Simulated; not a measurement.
**Field-gradient calculation of Li$_{2}$HfF$_{6}$**

Li$_{2}$HfF$_{6}$ (P-31m, 9 atoms in the cell), computed with DFT, PBE, plane waves, PAW, spin-polarised.

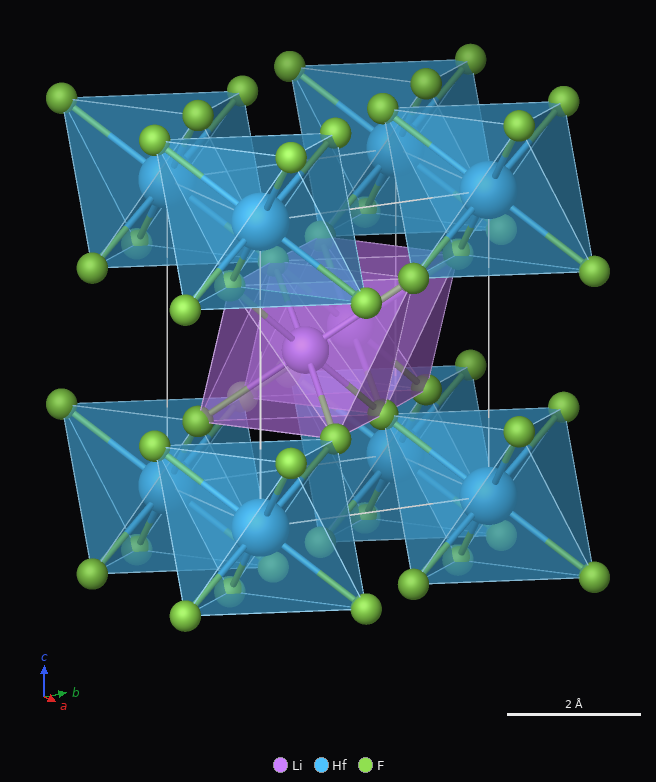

The input geometry (polyhedral view of the cell of the calculation, seen slightly off an axis; polyhedra are completed across the faces of the cell).

**Key numbers**

```csv
quantity,value
outcome,converged
space group (tolerance 0.01 Å),P-31m (162)
electrons treated,74
free energy,−20995.2030 eV
Fermi energy,6.856 eV
gap on the k-point mesh,7.58 eV
net moment of the cell,0.00 μB
integrated absolute moment,0.00 μB
pressure,2.51 GPa
field gradient V_zz (10²¹ V/m²),"Li −0.0282, Li −0.0282, Hf −4.09, F 4.66, F 4.66, F 4.66, F 4.66, F 4.66 (the first 8 of 9 sites)"
"largest force (length of the vector), held atoms and coordinates included",0.019 eV/Å
hardware,"1 thread of AMD EPYC (Zen 3), 189 GiB of memory available, shared host"
wall time,36 s
peak memory,0.53 GiB
```

**Notes**

Settings chosen away from the usual ones: scf.mixing.preconditioner = "kerker_dos", magnetization = {"spin_polarized": true}. Warnings of the run: the field gradients leave out spin–orbit coupling; some starting moments were not kept. Spin–orbit coupling is left out, which matters for Hf.

**Input file**
```yaml
crystal:
  lattice:
    - [4.9747986236, 0.0, 0.0]
    - [-2.4873993118, 4.3083019867, 0.0]
    - [0.0, 0.0, 4.6449]
  atoms:
    - { symbol: Li, position: [0.3333333333, 0.6666666667, 0.5], spin: 0.2 }
    - { symbol: Li, position: [0.6666666667, 0.3333333333, 0.5], spin: 0.2 }
    - { symbol: Hf, position: [0.0, 0.0, 0.0], spin: 0.2 }
    - { symbol: F, position: [0.0, 0.3292428376, 0.2550607699], spin: 0.2 }
    - { symbol: F, position: [0.6707571624, 0.6707571624, 0.2550607699], spin: 0.2 }
    - { symbol: F, position: [0.3292428376, 0.0, 0.2550607699], spin: 0.2 }
    - { symbol: F, position: [0.6707571624, 0.0, 0.7449392301], spin: 0.2 }
    - { symbol: F, position: [0.3292428376, 0.3292428376, 0.7449392301], spin: 0.2 }
    - { symbol: F, position: [0.0, 0.6707571624, 0.7449392301], spin: 0.2 }
kpoints:
  mp_grid: { grid: [5, 5, 4] }
scf:
  occupations: { method: fermi_dirac, width: 0.02 }
  mixing: { preconditioner: kerker_dos }
hamiltonian:
  xc: pbe
  pseudopotentials: { kind: paw, frozen_core: stored }
output:
  forces: true
  stress: true
  populations: true
  efg: { quadrupole_moments_barn: { Li: -0.0401, Hf: 3.365 } }
magnetization:
  spin_polarized: true
```

Command:
```bash
dft run input.yaml --threads 1 --pin off --max-ram 3072MiB --backend cpu --events-out ev --progress --plain --runs-dir out
```

**The program's output**
```
Hf: output.efg is read without spin–orbit coupling, which moves field gradients at and beside such atoms by some per cent and up to a factor of two; PAW files take it under magnetization.noncollinear and magnetization.spin_orbit
Engine: dft, x86_64-unknown-linux-gnu
Pseudopotentials: kind: paw
Pseudopotential: Li, paw, valence charge 3, recommended cutoff 420 eV (normal), Li.paw
Pseudopotential: Hf, paw, valence charge 26, recommended cutoff 420 eV (normal), Hf.paw
Pseudopotential: F, paw, valence charge 7, recommended cutoff 420 eV (normal), F.paw
Functional definition: PBE
  parameter kappa = 0.804
  parameter beta = 0.06672455060314922
  exchange = pbe_x(kappa = kappa, mu = beta*pi^2/3)
  correlation = pbe_c(beta = beta)
Crystal: 9 atoms, lattice volume = 99.554 Å³
Basis set: ecut = 420 eV, 1941 PW (Γ), exchange–correlation on 72×72×64 points (8 copies of the dense FFT grid, shifted against one another)
Bands: 47, of which v1, the nominal top of the filled ones, is band 37 counted from 1 (36 counted from 0)
Symmetry: 12 space group operations
Space group: P-31m (ITA 162), of the structure as read, at distance tolerance 4.6e-5 Å
Magnetic group: BNS 162.73 (UNI 1303), of the structure as read, at distance tolerance 4.6e-5 Å
k-points: 17 of 100
Non-local potential: Li, projectors of the file, l = 0: 3, l = 1: 2, l = 2: 1
Non-local potential: Hf, projectors of the file, l = 0: 3, l = 1: 2, l = 2: 2, l = 3: 3
Non-local potential: F, projectors of the file, l = 0: 2, l = 1: 2, l = 2: 1
PAW form: soft (Blöchl's): semilocal exchange-correlation on the pseudo side does not see the compensation charge
PAW one-centre angular grid: Li, 110 points (default); XC on 64 Gauss nodes
PAW one-centre angular grid: Hf, 590 points (default); XC on 64 Gauss nodes
PAW one-centre angular grid: F, 110 points (default); XC on 64 Gauss nodes
Initial density: superposition of atomic densities (chi_scale 0.1, normalization cell, long waves kept (reshape's long-wave potential 0.08 eV rms))
Starting moments: Σ|m| = 1.8 μB on 9 of 9 sites
Initial wavefunctions: pseudopotential atomic-orbital guess
Functional: x = pbe(κ = 0.804, μ = 0.2195149727645171), c = pbe(β = 0.06672455060314922)
spin=Collinear: DOS-adaptive Kerker preconditioning applied to the charge; magnetization (m = ρ↑ − ρ↓) channel mixes plain (no charge-response kernel on spin).
SCF iter   1: F=—  HF=-21013.640800 eV  |F-HF|=—  |Δ(HF+E_count)|=         —  Δρ=1.29e-1 (↑1.29e-1 ↓1.09e-1)  dr2=8.21e1  dr2_m=3.39e-1  M=0.000 μB ∫|m|=0.062 μB  β_m=0.30  ethr=3.10e-3  ⟨swp⟩=6.2  Hψ=6784  notcnv=0
Mixer restart at iter 1: flushing history
SCF iter   2: F=—  HF=-20988.187896 eV  |F-HF|=—  |Δ(HF+E_count)|=    2.55e1  Δρ=3.70e-2 (↑2.34e-2 ↓3.70e-2)  dr2=2.33e0  dr2_m=1.71e-1  M=0.000 μB ∫|m|=0.046 μB  β_m=0.31  ethr=3.10e-3  ⟨swp⟩=4.0  Hψ=4610  notcnv=0  defer=126
SCF iter   3: F=—  HF=-20990.955527 eV  |F-HF|=—  |Δ(HF+E_count)|=    2.77e0  Δρ=2.26e-2 (↑1.41e-2 ↓2.26e-2)  dr2=8.08e-1  dr2_m=8.44e-2  M=0.000 μB ∫|m|=0.035 μB  β_m=0.47  ethr=3.10e-3  ⟨swp⟩=2.0  Hψ=2934  notcnv=0  defer=126
SCF iter   4: F=—  HF=-20994.477985 eV  |F-HF|=—  |Δ(HF+E_count)|=    3.52e0  Δρ=7.02e-3 (↑4.55e-3 ↓7.02e-3)  dr2=1.26e-1  dr2_m=8.95e-3  M=0.000 μB ∫|m|=0.014 μB  β_m=0.64  ethr=1.09e-3  ⟨swp⟩=2.9  Hψ=3165  notcnv=0  defer=126
SCF iter   5: F=—  HF=-20995.162849 eV  |F-HF|=—  |Δ(HF+E_count)|=   6.85e-1  Δρ=2.56e-3 (↑1.94e-3 ↓2.56e-3)  dr2=3.24e-2  dr2_m=2.72e-4  M=0.000 μB ∫|m|=0.004 μB  β_m=0.67  ethr=1.71e-4  ⟨swp⟩=3.0  Hψ=3271  notcnv=0  defer=126
SCF iter   6: F=—  HF=-20995.203825 eV  |F-HF|=—  |Δ(HF+E_count)|=   4.10e-2  Δρ=7.42e-4 (↑6.75e-4 ↓7.42e-4)  dr2=2.07e-3  dr2_m=6.86e-6  M=0.000 μB ∫|m|=0.001 μB  β_m=0.57  ethr=4.38e-5  ⟨swp⟩=3.0  Hψ=3506  notcnv=0  defer=126
SCF iter   7: F=—  HF=-20995.203072 eV  |F-HF|=—  |Δ(HF+E_count)|=   7.53e-4  Δρ=3.08e-4 (↑3.08e-4 ↓2.99e-4)  dr2=4.50e-4  dr2_m=4.72e-7  M=0.000 μB ∫|m|=0.001 μB  β_m=0.78  ethr=2.80e-6  ⟨swp⟩=2.0  Hψ=3056  notcnv=0  defer=126
SCF iter   8: F=—  HF=-20995.203175 eV  |F-HF|=—  |Δ(HF+E_count)|=   1.03e-4  Δρ=7.78e-5 (↑7.78e-5 ↓6.99e-5)  dr2=2.30e-5  dr2_m=2.25e-8  M=0.000 μB ∫|m|=0.000 μB  β_m=0.74  ethr=6.08e-7  ⟨swp⟩=2.1  Hψ=2953  notcnv=0  defer=126
SCF iter   9: F=—  HF=-20995.202980 eV  |F-HF|=—  |Δ(HF+E_count)|=   1.95e-4  Δρ=3.00e-5 (↑3.00e-5 ↓2.78e-5)  dr2=5.87e-6  dr2_m=2.03e-9  M=0.000 μB ∫|m|=0.000 μB  β_m=0.72  ethr=3.11e-8  ⟨swp⟩=2.0  Hψ=2203  notcnv=0  defer=126
SCF iter  10: F=—  HF=-20995.202979 eV  |F-HF|=—  |Δ(HF+E_count)|=   5.58e-7  Δρ=2.32e-6 (↑2.32e-6 ↓1.76e-6)  dr2=8.61e-9  dr2_m=4.94e-10  M=0.000 μB ∫|m|=0.000 μB  β_m=0.74  ethr=7.93e-9  ⟨swp⟩=2.1  Hψ=2688  notcnv=0  defer=126
SCF iter  11: F=-20995.202979 eV  HF=-20995.202979 eV  |F-HF|=2.62e-9  |Δ(HF+E_count)|=   6.34e-9  Δρ=1.35e-6 (↑1.35e-6 ↓9.89e-7)  dr2=3.97e-9  dr2_m=4.93e-11  M=0.000 μB ∫|m|=0.000 μB  ethr=1.16e-11  ⟨swp⟩=8.7  Hψ=6835  notcnv=0
SCF 1 converged in 11 iterations: F = -20995.202979 eV  dr2 = 3.97e-9
  greatest PAW one-centre occupation: 1.000 electrons in one spin orbital (limit 2), on the Li atom at site 1 (counted from 0), in its partial waves of l = 0
```

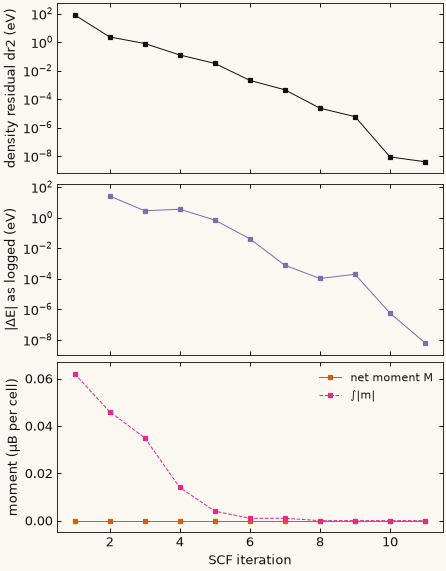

Convergence of the self-consistent field: density residual dr2, size of the energy change and magnetic moment against the SCF iteration. The residual falls at every step. The net moment stays at 0.0 μB per cell, and ∫|m| falls to zero.

```
WARN: the starting moments were not kept: the SCF closed with an absolute magnetisation of 6.8e-6 μB, where they sum to 1.8 μB in size (9 sites). That is at most 0.1 of that sum. Measured as dr2_m measures the in/out step, that magnetisation stands 8.9e-12 eV from none, at or under the dr2_threshold of 1.0e-7 eV: it is no larger than a step whose dr2_m would equal this threshold. The system may hold no moment; this SCF shows only that its start led to no more than that. To try another start: raise the starting moments (crystal.atoms[].spin, magnetization.per_species, magnetization.initial_magnetization, or on a non-collinear deck that types none of these the spinor_matrix: blocks that start its atoms; where the total moment is fixed, keep their sum and leave initial_magnetization as it is; typed ones take the place of any that the run laid by itself, positive ones on a crystal's lanthanoids without a Hubbard term where scf.initial_density.shell_occupations: [] is typed) or, if the notice of its spin-set hold's release reads "site moments contracting" or "site moments show no strong build", lengthen the hold (scf.mixing.spin_hold: { on: { confirm: 4 } }). Each may lead to a state that holds a moment. A second SCF, from the converged charge density, with the starting moments and any scf.initial_density.shell_occupations laid on it anew, would have followed, and was not run: the deck does not ask for one (magnetization.retry_lost_moments is false, the default). To let it run, set magnetization.retry_lost_moments: true and run the deck again, where that key's refused combinations let it; where memory then withholds it, that run's warning says so.
SCF converged after 11 iterations
Magnetization: 0.0000 μB (37.0000 up, 37.0000 down)
Absolute magnetization: 0.0000 μB (∫|ρ↑−ρ↓|, with the PAW one-centre terms)
Spin contamination: 0.0000 ħ² per cell (⟨S²⟩ above its minimum at these occupations)
Per-site moments (μB) at R_I (Å): [(-5.0861708040129776e-8, 0.833046624374625), (-5.08617081038127e-8, 0.833046624374625), (-1.6180197036212406e-7, 0.833858405397991), (4.3090864851218807e-7, 0.833046624374625), (4.309086485708464e-7, 0.8330466243746252), (4.3090864882238106e-7, 0.833046624374625), (4.3090864882150835e-7, 0.833046624374625), (4.309086485353296e-7, 0.833046624374625), (4.3090864855293395e-7, 0.833046624374625)]
Free energy (F): -20995.202979 eV
Harris-Foulkes:  -20995.202979 eV  (|F-HF|=2.62e-9)
Internal energy: -20995.202979 eV  (E = F + TS)
E sigma→0 (E₀):  -20995.202979 eV
Fermi energy:    6.856395 eV
--- Per-component energies (eV) ---
  E_band       = -623.607387
  E_kinetic    = 1702.622253
  E_local      = -10771.138078  (includes V_loc(G=0)·N_el)
  E_nonlocal   = -868.187798
  E_hartree    = 4608.377068
  E_xc         = -800.319284
  E_vxc        = -907.331824  (∫ρ·V_xc dr)
  E_paw        = -8172.614984  (= ΣΔE_a)
  E_vpaw       = 1003.661451  (= ΣTr[D̂ρ^β])
  E_aug_tail   = 0.012835  (compensation charges beyond the density's cutoff)
  E_ewald      = -6693.954991
  E_smearing   = -0.000000  (= −TS)
  E_closure    = -0.000000  (closes the sum)
  Σ components = -20995.202979   (vs F -20995.202979, Δ=0.00e0)
--- Forces (eV/Å), atoms counted from 1 ---
  atom   1  Li     0.00000000    -0.00000000     0.00000000
  atom   2  Li     0.00000000     0.00000000     0.00000000
  atom   3  Hf     0.00000000     0.00000000     0.00000000
  atom   4  F     -0.00219345     0.00379917     0.01881863
  atom   5  F     -0.00219345    -0.00379917     0.01881863
  atom   6  F      0.00438691    -0.00000000     0.01881863
  atom   7  F     -0.00438691     0.00000000    -0.01881863
  atom   8  F      0.00219345     0.00379917    -0.01881863
  atom   9  F      0.00219345    -0.00379917    -0.01881863
  max |Σ_I F_I| component: 1.30e-18 eV/Å
--- Stress (GPa, compression-positive) ---
        2.513463       0.000000       0.000000
        0.000000       2.513463       0.000000
        0.000000       0.000000       2.516627
  P = ⅓ Tr σ = 2.5145 GPa (25.145 kbar)
--- PAW observables at the nuclei: V_zz in 10²¹ V/m², potentials from the cell's mean, atoms counted from 1 ---
  atom   1  Li V_zz =    -0.028239   η = 0.0000   by run symmetry: allowed   C_q = +0.0274 MHz
            electrostatic potential = -169.358654 V   contact ρ = 94.414788 e/Å³   contact ρ_s (e/Å³): all electrons -0.000001, valence -0.000001
  atom   2  Li V_zz =    -0.028239   η = 0.0000   by run symmetry: allowed   C_q = +0.0274 MHz
            electrostatic potential = -169.358654 V   contact ρ = 94.414788 e/Å³   contact ρ_s (e/Å³): all electrons -0.000001, valence -0.000001
  atom   3  Hf V_zz =    -4.090569   η = 0.0000   by run symmetry: allowed   C_q = -332.8305 MHz
            electrostatic potential = -14169.758721 V   contact ρ = 7528567.582400 e/Å³   contact ρ_s (e/Å³): all electrons -0.000027, valence -0.000024
  atom   4  F  V_zz =    +4.664164   η = 0.4741   by run symmetry: allowed
            electrostatic potential = -737.242372 V   contact ρ = 3126.742907 e/Å³   contact ρ_s (e/Å³): all electrons +0.000012, valence +0.000014
  atom   5  F  V_zz =    +4.664164   η = 0.4741   by run symmetry: allowed
            electrostatic potential = -737.242372 V   contact ρ = 3126.742907 e/Å³   contact ρ_s (e/Å³): all electrons +0.000012, valence +0.000014
  atom   6  F  V_zz =    +4.664164   η = 0.4741   by run symmetry: allowed
            electrostatic potential = -737.242372 V   contact ρ = 3126.742907 e/Å³   contact ρ_s (e/Å³): all electrons +0.000012, valence +0.000014
  atom   7  F  V_zz =    +4.664164   η = 0.4741   by run symmetry: allowed
            electrostatic potential = -737.242372 V   contact ρ = 3126.742907 e/Å³   contact ρ_s (e/Å³): all electrons +0.000012, valence +0.000014
  atom   8  F  V_zz =    +4.664164   η = 0.4741   by run symmetry: allowed
            electrostatic potential = -737.242372 V   contact ρ = 3126.742907 e/Å³   contact ρ_s (e/Å³): all electrons +0.000012, valence +0.000014
  atom   9  F  V_zz =    +4.664164   η = 0.4741   by run symmetry: allowed
            electrostatic potential = -737.242372 V   contact ρ = 3126.742907 e/Å³   contact ρ_s (e/Å³): all electrons +0.000012, valence +0.000014
--- Band table (eV; the first three rows and the last of 34) ---
  k-point 0 ↑: bands = ["-55.8159", "-37.5088", "-37.4841", "-24.7455", "-24.7441", "-24.7441", "-17.1579", "-16.6770", "-16.6770", "-16.1851", "-16.1097", "-16.1097", "-5.6280", "-5.6274", "-5.6207", "-5.6207", "-5.6144", "-5.6144", "-5.6139", "-0.0182", "-0.0182", "0.0988", "0.6125", "1.4366", "1.4973", "1.4973", "1.7002", "1.7002", "2.0497", "2.0838", "2.1839", "2.1839", "2.7774", "2.7774", "3.0017", "3.0017", "3.0796", "10.9284", "10.9532", "10.9532", "11.4672", "14.5569", "14.5569", "16.1370", "18.3685", "18.3685", "18.7683"]
  k-point 1 ↑: bands = ["-55.8159", "-37.5088", "-37.4841", "-24.7513", "-24.7430", "-24.7430", "-17.0571", "-16.6815", "-16.6815", "-16.2895", "-16.1094", "-16.1094", "-5.6310", "-5.6274", "-5.6199", "-5.6199", "-5.6168", "-5.6151", "-5.6151", "0.2069", "0.2069", "0.4065", "0.8135", "1.0357", "1.0357", "1.4995", "1.5463", "1.5463", "1.8999", "1.9740", "2.4875", "2.4875", "2.5852", "2.9061", "2.9061", "2.9854", "2.9854", "10.9194", "10.9194", "11.0057", "12.0851", "14.8335", "14.8335", "15.4698", "18.5459", "18.5459", "18.5968"]
  k-point 2 ↑: bands = ["-55.8159", "-37.5088", "-37.4841", "-24.7570", "-24.7419", "-24.7419", "-16.9165", "-16.6859", "-16.6859", "-16.4334", "-16.1090", "-16.1090", "-5.6348", "-5.6273", "-5.6195", "-5.6195", "-5.6187", "-5.6154", "-5.6154", "0.5995", "0.5995", "0.8369", "0.8836", "0.8836", "0.9954", "0.9954", "1.3689", "1.4940", "1.5935", "1.8517", "1.8671", "2.7062", "2.7062", "2.9811", "2.9811", "3.0296", "3.0296", "10.8842", "10.8842", "11.0888", "13.0172", "14.4960", "15.1463", "15.1463", "18.2815", "18.2815", "18.4153"]
  k-point 16 ↓: bands = ["-55.8159", "-37.4989", "-37.4939", "-24.7536", "-24.7490", "-24.7469", "-16.8446", "-16.7815", "-16.7381", "-16.2534", "-16.1707", "-16.1167", "-5.6270", "-5.6267", "-5.6255", "-5.6227", "-5.6170", "-5.6165", "-5.6162", "0.0474", "0.0546", "0.1236", "0.5929", "0.9617", "1.2614", "1.7038", "1.9089", "1.9578", "2.0600", "2.2453", "2.4019", "2.5066", "2.5275", "2.6298", "2.8077", "2.9369", "2.9473", "10.7284", "10.7722", "10.8655", "13.7162", "13.9066", "14.6366", "15.5867", "16.4044", "17.8195", "18.6256"]
--- Löwdin populations: 9 sites ---
  site symbol       q [e]    m [muB]
     0     Li      2.2320    -0.0000
     1     Li      2.2320    -0.0000
     2     Hf     24.2170    -0.0000
     3      F      7.5173     0.0000
     4      F      7.5173     0.0000
     5      F      7.5173     0.0000
     6      F      7.5173     0.0000
     7      F      7.5173     0.0000
     8      F      7.5173     0.0000
  spilling = 0.002911 (of n_electrons = 74.000000)
```
